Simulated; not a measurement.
# Cu2IBr: magnetic states

Aim, for Cu2IBr: make a base run at the listed cell, then find which magnetic order is lowest.

Computed with an electronic-structure code (DFT PBE, scalar-relativistic, plane waves, PAW for the base; runs at other levels say so in their headings and inputs, unless a step's input says otherwise).

## 1. The system as given

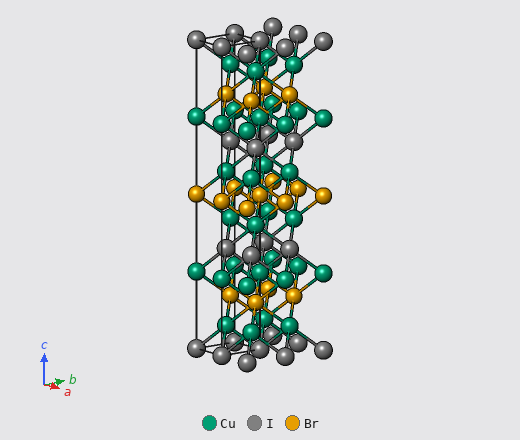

The starting structure, seen slightly off an axis (copper teal, iodine grey, bromine amber). 2×2×1 cells are drawn. Atoms on the faces are drawn again on the opposite ones. The cell drawn here is the conventional one.

Structure file:

```cif
data_structure
_symmetry_space_group_name_H-M 'P 1'
_symmetry_Int_Tables_number 1
_cell_length_a 6.7800
_cell_length_b 6.7800
_cell_length_c 6.7800
_cell_angle_alpha 33.757
_cell_angle_beta 33.757
_cell_angle_gamma 33.757
_cell_volume 85.75
loop_
_atom_site_label
_atom_site_type_symbol
_atom_site_fract_x
_atom_site_fract_y
_atom_site_fract_z
_atom_site_occupancy
Cu1 Cu 0.75097 0.75097 0.75097 1
Cu2 Cu 0.24903 0.24903 0.24903 1
I1 I 0.00000 0.00000 0.00000 1
Br1 Br 0.50000 0.50000 0.50000 1
```

The structure comes from the Materials Project (structure only); it is used as listed.

## 2. A first look at the start

Input file input.yaml:

```yaml
crystal:
  lattice:
    - [1.968531075, 1.1365319461, 6.3876248825]
    - [-1.968531075, 1.1365319461, 6.3876248825]
    - [0.0, -2.2730638921, 6.3876248825]
  atoms:
    - { symbol: Cu, position: [0.750969, 0.750969, 0.750969], spin: 1.0 }
    - { symbol: Cu, position: [0.249031, 0.249031, 0.249031], spin: 1.0 }
    - { symbol: I, position: [0.0, 0.0, 0.0] }
    - { symbol: Br, position: [0.5, 0.5, 0.5] }
basis:
  ecutwfc: 420
kpoints:
  mp_grid: { grid: [6, 6, 6] }
hamiltonian:
  xc: pbe
scf:
  occupations: { method: gaussian, width: 0.1 }
output:
  forces: true
  stress: true
  eigenvalues: true
  populations: true
magnetization:
  spin_polarized: true
```

Started as:

```console
$ dft run input.yaml --threads 1 --pin off --max-ram 2560MiB --backend cpu --events-out ev --progress --plain --runs-dir out
```

What it wrote (excerpt; [...] marks lines left out):

```text
Warning: RAYON_NUM_THREADS=1 ignored (pool sized by the plan → 1); use --threads N
[...]
Pseudopotentials: kind: paw
Pseudopotential: Cu, paw, valence charge 19, recommended cutoff 420 eV (normal), Cu.paw
Pseudopotential: I, paw, valence charge 17, recommended cutoff 420 eV (normal), I.paw
Pseudopotential: Br, paw, valence charge 7, recommended cutoff 420 eV (normal), Br.paw
Functional definition: PBE
[...]
Crystal: 4 atoms, lattice volume = 85.746 Å³
Basis set: ecut = 420 eV, 1701 PW (Γ), FFT grids on a1−a3, a2−a3, a3, exchange–correlation on 54×54×96 points (8 copies of the dense FFT grid, shifted against one another)
Bands: 39, of which v1, the nominal top of the filled ones, is band 31 counted from 1 (30 counted from 0)
Symmetry: 12 space group operations
Space group: R-3m (ITA 166), of the structure as read, at distance tolerance 4.4e-5 Å
Magnetic group: BNS 166.97 (UNI 1327), of the structure as read, at distance tolerance 4.4e-5 Å
k-points: 32 of 216
[...]
Starting moments: Σ|m| = 2 μB on 2 of 4 sites
[...]
SCF iter   1: F=—  HF=-23546.418393 eV  |F-HF|=—  |Δ(HF+E_count)|=         —  Δρ=8.59e-2 (↑5.43e-2 ↓8.59e-2)  dr2=1.87e0  dr2_m=3.74e0  M=0.044 μB ∫|m|=0.246 μB  β_m=0.30  ethr=3.01e-3  ⟨swp⟩=1.1  Hψ=13970  notcnv=0
[...]
spin=Collinear: Kerker preconditioning applied to the charge; magnetization (m = ρ↑ − ρ↓) channel mixes plain (no charge-response kernel on spin).
[...]
spin-set hold released at iteration 8 (site moments contracting): the magnetisation degrees of freedom join the quasi-Newton model from the next iteration; the mixer history was flushed
[...]
WARN: the starting moments were not kept: the SCF closed with an absolute magnetisation of 9.9e-6 μB, where they sum to 2 μB in size (2 sites). That is at most 0.1 of that sum. Measured as dr2_m measures the in/out step, that magnetisation stands 1.3e-11 eV from none, at or under the [...]
SCF converged after 17 iterations
Magnetization: -0.0000 μB (31.0000 up, 31.0000 down)
Absolute magnetization: 0.0000 μB (∫|ρ↑−ρ↓|, with the PAW one-centre terms)
Spin contamination: 0.0000 ħ² per cell (⟨S²⟩ above its minimum at these occupations)
Per-site moments (μB) at R_I (Å): [(-2.833516998303725e-7, 1.1415126735758994), (-2.833516995699832e-7, 1.1415126735758994), (-1.7064743187773832e-6, 1.1503188838308125), (-9.320214848010422e-7, 1.1415126735758994)]
Free energy (F): -23546.329904 eV
[...]
E sigma→0 (E₀):  -23546.327758 eV
Entropy (-TS):   -0.004293 eV (-1.073 meV/atom)
Fermi energy:    9.995293 eV
[...]
--- Forces (eV/Å), atoms counted from 1 ---
  atom   1  Cu     0.00000000     0.00000000     0.03182847
  atom   2  Cu     0.00000000    -0.00000000    -0.03182847
  atom   3  I      0.00000000     0.00000000     0.00000000
  atom   4  Br    -0.00000000    -0.00000000    -0.00000000
[...]
--- Stress (GPa, compression-positive) ---
        0.873519       0.000000       0.000000
        0.000000       0.873519      -0.000000
        0.000000      -0.000000       0.615564
  P = ⅓ Tr σ = 0.7875 GPa (7.875 kbar)
--- Band table (eV; the first three rows and the last of 64) ---
[...]
--- Löwdin populations: 4 sites ---
  site symbol       q [e]    m [muB]
     0     Cu     18.5411     0.0000
     1     Cu     18.5411     0.0000
     2      I     17.2374    -0.0000
     3     Br      7.4153    -0.0000
  spilling = 0.004277 (of n_electrons = 62.000000)
```

Wall time 22 s (1 thread of Arm Neoverse V1, shared host); peak memory 0.45 GiB.

Per atom:

```tsv
atom	Löwdin electrons
Cu1	18.54
Cu2	18.54
I3	17.24
Br4	7.42
```

The Löwdin counts miss 0.26 of the 62 electrons, which the atomic orbitals do not span, so they are no charges.

The probe gives pressure 0.8 GPa, largest force 0.03 eV/Å, gap on this mesh none (metal). By this gap the next run takes a mesh of 12×12×12.

## 3. The base run

Input file input.yaml:

```yaml
crystal:
  lattice:
    - [1.968531075, 1.1365319461, 6.3876248825]
    - [-1.968531075, 1.1365319461, 6.3876248825]
    - [0.0, -2.2730638921, 6.3876248825]
  atoms:
    - { symbol: Cu, position: [0.750969, 0.750969, 0.750969] }
    - { symbol: Cu, position: [0.249031, 0.249031, 0.249031] }
    - { symbol: I, position: [0.0, 0.0, 0.0] }
    - { symbol: Br, position: [0.5, 0.5, 0.5] }
basis:
  ecutwfc: 420
kpoints:
  mp_grid: { grid: [12, 12, 12] }
hamiltonian:
  xc: pbe
scf:
  occupations: { method: gaussian, width: 0.1 }
output:
  forces: true
  stress: true
  eigenvalues: true
  populations: true
  write_density: true
  write_potential: true
  elf: true
  volumetric_format: npy
```

Started as:

```console
$ dft run input.yaml --threads 1 --pin off --max-ram 2560MiB --backend cpu --events-out ev --progress --plain --runs-dir out
```

What it wrote:

```text
Warning: RAYON_NUM_THREADS=1 ignored (pool sized by the plan → 1); use --threads N
basis.fft_grid_basis auto: the FFT boxes are laid along the combinations [[1, -1, 0], [0, 1, 0], [0, -1, 1]] of the cell's own vectors, 3.937, 6.780 and 3.937 Å long. The dense box has 27×48×27 points. Along the cell's own vectors, as sized, it would have 48×48×48, 3.16 times as many. Of the 12 symmetry operations that the crystal satisfies within crystal.symmetry.tolerance (time reversal apart; of a slab, those that keep its plane) the dense box along the cell's own vectors carries 12, and the one as laid loses 8 of those. basis.fft_grid_basis: typed keeps the cell's own vectors: state it where this run's energies or levels are differenced outside the engine with another run's, or held beside a run that keeps those vectors. Those combinations have planes normal to reciprocal vector 3, as the cell's own vectors have. Each planar average written beside output.write_density, output.write_potential has a row for each plane of the box: 27. The volumetric files lie along those combinations, not along the cell's own vectors: a cube or XSF file states them, and fields.json those of NumPy files.
Engine: dft, aarch64-unknown-linux-gnu
[... 5 set-up lines as earlier in the session ...]
  parameter kappa = 0.804
  parameter beta = 0.06672455060314922
  exchange = pbe_x(kappa = kappa, mu = beta*pi^2/3)
  correlation = pbe_c(beta = beta)
Crystal: 4 atoms, lattice volume = 85.746 Å³
Basis set: ecut = 420 eV, 1701 PW (Γ), FFT grids on a1−a2, a2, −a2+a3, exchange–correlation on 54×96×54 points (8 copies of the dense FFT grid, shifted against one another)
Bands: 38, of which v1, the nominal top of the filled ones, is band 31 counted from 1 (30 counted from 0)
[... 2 set-up lines as earlier in the session ...]
k-points: 189 of 1728
Non-local potential: Cu, projectors of the file, l = 0: 3, l = 1: 2, l = 2: 3, l = 3: 1
Non-local potential: I, projectors of the file, l = 0: 2, l = 1: 2, l = 2: 2, l = 3: 2
Non-local potential: Br, projectors of the file, l = 0: 2, l = 1: 2, l = 2: 2
PAW form: soft (Blöchl's): semilocal exchange-correlation on the pseudo side does not see the compensation charge
PAW one-centre angular grid: Cu, 590 points (default); XC on 64 Gauss nodes
PAW one-centre angular grid: I, 590 points (default); XC on 64 Gauss nodes
PAW one-centre angular grid: Br, 110 points (default); XC on 64 Gauss nodes
Initial density: superposition of atomic densities (neutral atoms: chi_scale 0, normalization atom), corrected by the library's trained network
Initial wavefunctions: pseudopotential atomic-orbital guess
Functional: x = pbe(κ = 0.804, μ = 0.2195149727645171), c = pbe(β = 0.06672455060314922)
SCF iter   1: F=—  HF=-23546.332346 eV  |F-HF|=—  |Δ(HF+E_count)|=         —  Δρ=2.17e-3  dr2=3.98e-3  ethr=1.77e-3  ⟨swp⟩=7.8  Hψ=32130  notcnv=0  defer=64
preconditioner: auto → Kerker (q_TF=auto, 2.585 Å⁻¹)  [metal: Δε(μ)=0.045 eV  Ē_g=8.983 eV  σ=0.100 eV  W_gap=0.24  n_scr=28 (ndim 8)  ℏωp=24.1 eV  f_vac=0.019  D(μ)=0.45/eV (n_scr^D=0)]
SCF iter   2: F=—  HF=-23546.332508 eV  |F-HF|=—  |Δ(HF+E_count)|=   1.62e-4  Δρ=1.40e-3  dr2=1.20e-3  ethr=6.42e-6  ⟨swp⟩=2.4  Hψ=13205  notcnv=0  defer=70
preconditioner: auto → LDOS  [metal: Δε(μ)=0.030 eV  Ē_g=8.965 eV  σ=0.100 eV  W_gap=0.16  n_scr=28 (ndim 8)  ℏωp=24.1 eV  f_vac=0.018  D(μ)=0.50/eV (n_scr^D=2)  β→1.0]
SCF iter   3: F=—  HF=-23546.332165 eV  |F-HF|=—  |Δ(HF+E_count)|=   3.43e-4  Δρ=9.56e-4  dr2=5.58e-4  ethr=1.94e-6  ⟨swp⟩=2.1  Hψ=12649  notcnv=0  defer=70
SCF iter   4: F=—  HF=-23546.332089 eV  |F-HF|=—  |Δ(HF+E_count)|=   7.64e-5  Δρ=8.80e-5  dr2=5.54e-6  ethr=9.00e-7  ⟨swp⟩=2.0  Hψ=9153  notcnv=0  defer=70
SCF iter   5: F=—  HF=-23546.332093 eV  |F-HF|=—  |Δ(HF+E_count)|=   4.22e-6  Δρ=1.23e-4  dr2=7.29e-6  ethr=8.93e-9  ⟨swp⟩=2.3  Hψ=12618  notcnv=0  defer=70
SCF iter   6: F=—  HF=-23546.332095 eV  |F-HF|=—  |Δ(HF+E_count)|=   1.53e-6  Δρ=7.98e-5  dr2=3.21e-6  ethr=8.93e-9  ⟨swp⟩=2.0  Hψ=10101  notcnv=0  defer=70
SCF iter   7: F=—  HF=-23546.332094 eV  |F-HF|=—  |Δ(HF+E_count)|=   5.09e-7  Δρ=1.68e-5  dr2=1.61e-7  ethr=5.18e-9  ⟨swp⟩=2.0  Hψ=8671  notcnv=0  defer=70
SCF iter   8: F=-23546.332094 eV  HF=-23546.332094 eV  |F-HF|=1.62e-9  |Δ(HF+E_count)|=   3.65e-8  Δρ=1.75e-6  dr2=2.20e-9  ethr=1.61e-10  ⟨swp⟩=14.6  Hψ=56283  notcnv=0
SCF 1 converged in 8 iterations: F = -23546.332094 eV  dr2 = 2.20e-9
SCF converged after 8 iterations
Free energy (F): -23546.332094 eV
Harris-Foulkes:  -23546.332094 eV  (|F-HF|=1.62e-9)
Internal energy: -23546.329755 eV  (E = F + TS)
E sigma→0 (E₀):  -23546.330925 eV
Entropy (-TS):   -0.002339 eV (-0.585 meV/atom)
Fermi energy:    10.008984 eV
--- Per-component energies (eV) ---
  E_band       = -1250.580639
  E_kinetic    = 923.798128
  E_local      = -12594.658031  (includes V_loc(G=0)·N_el)
  E_nonlocal   = 796.487815
  E_hartree    = 5736.356324
  E_xc         = -565.930912
  E_vxc        = -455.825709  (∫ρ·V_xc dr)
  E_paw        = -10421.890009  (= ΣΔE_a)
  E_vpaw       = -1393.101040  (= ΣTr[D̂ρ^β])
  E_aug_tail   = 0.000577  (compensation charges beyond the density's cutoff)
  E_ewald      = -7420.493646
  E_smearing   = -0.002339  (= −TS)
  E_closure    = 0.000000  (closes the sum)
  Σ components = -23546.332094   (vs F -23546.332094, Δ=0.00e0)
--- Forces (eV/Å), atoms counted from 1 ---
  atom   1  Cu     0.00000000     0.00000000     0.02869654
  atom   2  Cu     0.00000000    -0.00000000    -0.02869654
  atom   3  I      0.00000000    -0.00000000    -0.00000000
  atom   4  Br     0.00000000     0.00000000     0.00000000
  max |Σ_I F_I| component: 6.94e-18 eV/Å
--- Stress (GPa, compression-positive) ---
        0.867906       0.000000       0.000000
        0.000000       0.867906      -0.000000
        0.000000      -0.000000       0.638220
  P = ⅓ Tr σ = 0.7913 GPa (7.913 kbar)
--- Band table (eV; the first three rows and the last of 189) ---
  k-point 0: bands = ["-101.3721", "-101.3720", "-58.7971", "-58.7971", "-58.7971", "-58.7971", "-58.7971", "-58.7969", "-35.8368", "-35.8333", "-35.8333", "-35.8238", "-35.8238", "-6.1024", "-4.0668", "3.3554", "6.1081", "6.1081", "7.6664", "7.6783", "7.6783", "8.1007", "8.1007", "8.1068", "8.1068", "8.1122", "8.3644", "8.3644", "8.4644", "10.0041", "10.0041", "10.3631", "12.9260", "14.8636", "14.8636", "15.9938", "18.0090", "18.0090"]
  k-point 1: bands = ["-101.3721", "-101.3720", "-58.7971", "-58.7971", "-58.7971", "-58.7971", "-58.7971", "-58.7969", "-35.8367", "-35.8334", "-35.8334", "-35.8238", "-35.8237", "-6.0759", "-4.0323", "3.4373", "6.0026", "6.1008", "7.1004", "7.4384", "7.4795", "8.1090", "8.1200", "8.2117", "8.2656", "8.3554", "8.3629", "8.4033", "8.4588", "9.6818", "9.9217", "10.8329", "13.3282", "14.2395", "15.0759", "16.7620", "17.4880", "17.9055"]
  k-point 2: bands = ["-101.3721", "-101.3720", "-58.7971", "-58.7971", "-58.7971", "-58.7971", "-58.7971", "-58.7969", "-35.8366", "-35.8335", "-35.8334", "-35.8238", "-35.8233", "-6.0023", "-3.9337", "3.6734", "5.6890", "6.0802", "6.2191", "7.0648", "7.1583", "8.1071", "8.1610", "8.3015", "8.3394", "8.3609", "8.4395", "8.4870", "8.7421", "9.1456", "9.7244", "11.7968", "13.1600", "14.5583", "15.6275", "16.5185", "16.7658", "17.6728"]
  k-point 188: bands = ["-101.3721", "-101.3720", "-58.7971", "-58.7971", "-58.7971", "-58.7971", "-58.7970", "-58.7970", "-35.8368", "-35.8333", "-35.8333", "-35.8238", "-35.8238", "-6.0450", "-4.2022", "4.8588", "5.1080", "6.3855", "6.3855", "6.8700", "6.8700", "8.2248", "8.2248", "8.2359", "8.2359", "8.3073", "8.3274", "8.9702", "8.9702", "9.6077", "9.6077", "12.4663", "12.9886", "15.5162", "16.0795", "16.0795", "16.4658", "16.5415"]
--- Löwdin populations: 4 sites ---
  site symbol       q [e]
     0     Cu     18.5392
     1     Cu     18.5392
     2      I     17.2374
     3     Br      7.4176
  spilling = 0.004301 (of n_electrons = 62.000000)
```

It took 46 s on 1 thread of Arm Neoverse V1, shared host; peak memory 0.65 GiB.

Per atom:

```tsv
atom	Löwdin electrons
Cu1	18.54
Cu2	18.54
I3	17.24
Br4	7.42
```

The Löwdin counts miss 0.27 of the 62 electrons, which the atomic orbitals do not span, so they are no charges.

The maps below are laid out on this run's own conventional cell (a, b, c = 3.937, 3.937, 19.163 Å).

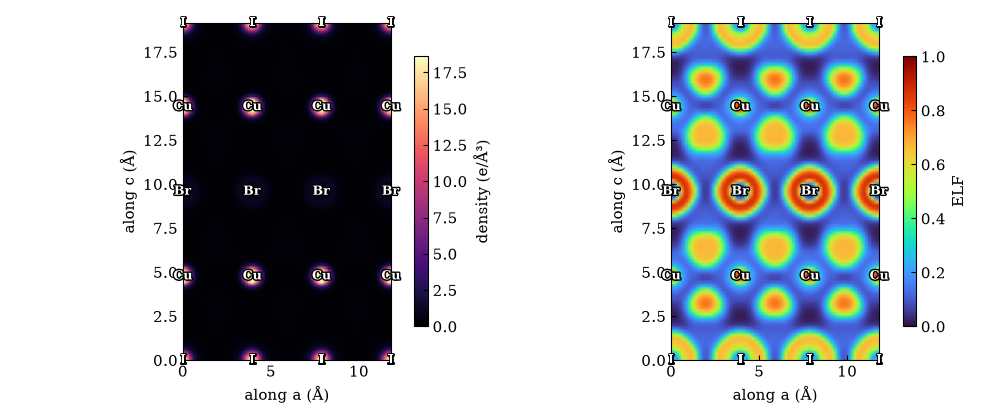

Density (left) and ELF (right) in a lattice plane of the grid's cell (edges 3.94 and 19.16 Å, at 0.000 of the third edge), which holds Cu and I and Br. Only atoms in the plane are labelled; the density scale stops at 18.60 e/Å³. Both are smooth fields of the valence electrons: close to the nuclei they are not physical.

Outside the cores ELF peaks at 0.88 in the shell around Br, 0.8 Å from Br; 0.68 on the I–Cu line, 1.1 Å from I; 0.68 beside I, off the lines to its neighbours, 1.2 Å from I.

Read-out: -5886.5827 eV/atom at zero smearing, pressure 0.79 GPa, largest force 0.029 eV/Å and no gap on the mesh.

## 4. Start: large parallel starting moments

Input file input.yaml:

```yaml
crystal:
  lattice:
    - [1.968531075, 1.1365319461, 6.3876248825]
    - [-1.968531075, 1.1365319461, 6.3876248825]
    - [0.0, -2.2730638921, 6.3876248825]
  atoms:
    - { symbol: Cu, position: [0.750969, 0.750969, 0.750969], spin: 2.5 }
    - { symbol: Cu, position: [0.249031, 0.249031, 0.249031], spin: 2.5 }
    - { symbol: I, position: [0.0, 0.0, 0.0] }
    - { symbol: Br, position: [0.5, 0.5, 0.5] }
basis:
  ecutwfc: 420
kpoints:
  mp_grid: { grid: [12, 12, 12] }
hamiltonian:
  xc: pbe
scf:
  occupations: { method: gaussian, width: 0.1 }
  lower_state_search: "off"
output:
  forces: true
  stress: true
  eigenvalues: true
  populations: true
magnetization:
  spin_polarized: true
```

Started as:

```console
$ dft run input.yaml --threads 1 --pin off --max-ram 2560MiB --backend cpu --events-out ev --progress --plain --runs-dir out
```

What it wrote (excerpt; [...] marks lines left out):

```text
Warning: RAYON_NUM_THREADS=1 ignored (pool sized by the plan → 1); use --threads N
[...]
[... 5 set-up lines as earlier in the session ...]
[...]
Crystal: 4 atoms, lattice volume = 85.746 Å³
Basis set: ecut = 420 eV, 1701 PW (Γ), FFT grids on a1−a3, a2−a3, a3, exchange–correlation on 54×54×96 points (8 copies of the dense FFT grid, shifted against one another)
Bands: 41, of which v1, the nominal top of the filled ones, is band 31 counted from 1 (30 counted from 0)
[... 2 set-up lines as earlier in the session ...]
Magnetic group: BNS 166.97 (UNI 1327), of the structure as read, at distance tolerance 4.4e-5 Å
k-points: 189 of 1728
[...]
Starting moments: Σ|m| = 5 μB on 2 of 4 sites
[...]
WARN: the starting moments were not kept: the SCF closed with an absolute magnetisation of 8.5e-6 μB, where they sum to 5 μB in size (2 sites). That is at most 0.1 of that sum. Measured as dr2_m measures the in/out step, that magnetisation stands 1.7e-11 eV from none, at or under the [...]
Per-site moments (μB) at R_I (Å): [(3.2962979564375686e-7, 1.1415126735758994), (3.2962979577353036e-7, 1.1415126735758994), (9.452262513187238e-7, 1.1503188838308125), (6.676142422471238e-7, 1.1415126735758994)]
Free energy (F): -23546.332094 eV
[...]
E sigma→0 (E₀):  -23546.330925 eV
Entropy (-TS):   -0.002339 eV (-0.585 meV/atom)
Fermi energy:    10.008959 eV
[...]
--- Forces (eV/Å), atoms counted from 1 ---
  atom   1  Cu     0.00000000     0.00000000     0.02870532
  atom   2  Cu    -0.00000000    -0.00000000    -0.02870532
  atom   3  I     -0.00000000     0.00000000     0.00000000
  atom   4  Br    -0.00000000     0.00000000     0.00000000
[...]
--- Stress (GPa, compression-positive) ---
        0.867958       0.000000       0.000000
        0.000000       0.867958      -0.000000
        0.000000      -0.000000       0.638286
  P = ⅓ Tr σ = 0.7914 GPa (7.914 kbar)
--- Band table (eV; the first three rows and the last of 378) ---
[...]
--- Löwdin populations: 4 sites ---
  site symbol       q [e]    m [muB]
     0     Cu     18.5392    -0.0000
     1     Cu     18.5392    -0.0000
     2      I     17.2374     0.0000
     3     Br      7.4176     0.0000
  spilling = 0.004301 (of n_electrons = 62.000000)
```

It took 2.4 min on 1 thread of Arm Neoverse V1, shared host; peak memory 0.99 GiB.

This run gives -5886.5827 eV/atom at zero smearing, pressure 0.79 GPa, largest force 0.029 eV/Å and no gap on the mesh. The moments have vanished. The log warns that the starting moments were lost.

## 5. Magnetic start: antiferromagnetic in the cell, signs +-

input.yaml, as its differences from that of step 4:

```diff
@@ -6,4 +6,4 @@
   atoms:
-    - { symbol: Cu, position: [0.750969, 0.750969, 0.750969], spin: 2.5 }
-    - { symbol: Cu, position: [0.249031, 0.249031, 0.249031], spin: 2.5 }
+    - { symbol: Cu, position: [0.750969, 0.750969, 0.750969], spin: 1.0 }
+    - { symbol: Cu, position: [0.249031, 0.249031, 0.249031], spin: -1.0 }
     - { symbol: I, position: [0.0, 0.0, 0.0] }
```

Started as:

```console
$ dft run input.yaml --threads 1 --pin off --max-ram 2560MiB --backend cpu --events-out ev --progress --plain --runs-dir out
```

What it wrote (excerpt; [...] marks lines left out):

```text
Warning: RAYON_NUM_THREADS=1 ignored (pool sized by the plan → 1); use --threads N
[...]
[... 5 set-up lines as earlier in the session ...]
[...]
Crystal: 4 atoms, lattice volume = 85.746 Å³
Basis set: ecut = 420 eV, 1701 PW (Γ), FFT grids on a1−a3, a2−a3, a3, exchange–correlation on 54×54×96 points (8 copies of the dense FFT grid, shifted against one another)
Bands: 39, of which v1, the nominal top of the filled ones, is band 31 counted from 1 (30 counted from 0)
Symmetry: 6 space group operations
Space group: R3m (ITA 160), of the structure as read, at distance tolerance 4.4e-5 Å
Magnetic group: BNS 166.99 (UNI 1329), of the structure as read, at distance tolerance 4.4e-5 Å
k-points: 189 of 1728 (time reversal used)
[...]
Starting moments: Σ|m| = 2 μB on 2 of 4 sites
[...]
WARN: the starting moments were not kept: the SCF closed with an absolute magnetisation of 6.8e-6 μB, where they sum to 2 μB in size (2 sites). That is at most 0.1 of that sum. Measured as dr2_m measures the in/out step, that magnetisation stands 7.0e-12 eV from none, at or under the [...]
Per-site moments (μB) at R_I (Å): [(1.7407709466567914e-7, 1.1415126735758994), (-1.7336167760064862e-7, 1.1415126735758994), (3.700593980072277e-9, 1.1503188838308125), (-3.040565505903263e-10, 1.1415126735758994)]
Free energy (F): -23546.332094 eV
[...]
E sigma→0 (E₀):  -23546.330925 eV
Entropy (-TS):   -0.002339 eV (-0.585 meV/atom)
Fermi energy:    10.008973 eV
[...]
--- Forces (eV/Å), atoms counted from 1 ---
  atom   1  Cu     0.00000000     0.00000000     0.02870742
  atom   2  Cu    -0.00000000    -0.00000000    -0.02869327
  atom   3  I      0.00000000    -0.00000000    -0.00001547
  atom   4  Br    -0.00000000     0.00000000     0.00002027
[...]
--- Stress (GPa, compression-positive) ---
        0.867892       0.000000       0.000000
        0.000000       0.867892      -0.000000
        0.000000      -0.000000       0.638221
  P = ⅓ Tr σ = 0.7913 GPa (7.913 kbar)
--- Band table (eV; the first three rows and the last of 378) ---
[...]
--- Löwdin populations: 4 sites ---
  site symbol       q [e]    m [muB]
     0     Cu     18.5392     0.0000
     1     Cu     18.5392    -0.0000
     2      I     17.2374     0.0000
     3     Br      7.4176     0.0000
  spilling = 0.004301 (of n_electrons = 62.000000)
```

Run time: 4.1 min. Hardware: 1 thread of Arm Neoverse V1, shared host; peak memory 1 GiB.

Result: -5886.5827 eV/atom at zero smearing, pressure 0.79 GPa, largest force 0.029 eV/Å and no gap on the mesh. The moments have vanished. The log warns that the starting moments were lost.

(Continued in part 2 of 2.)
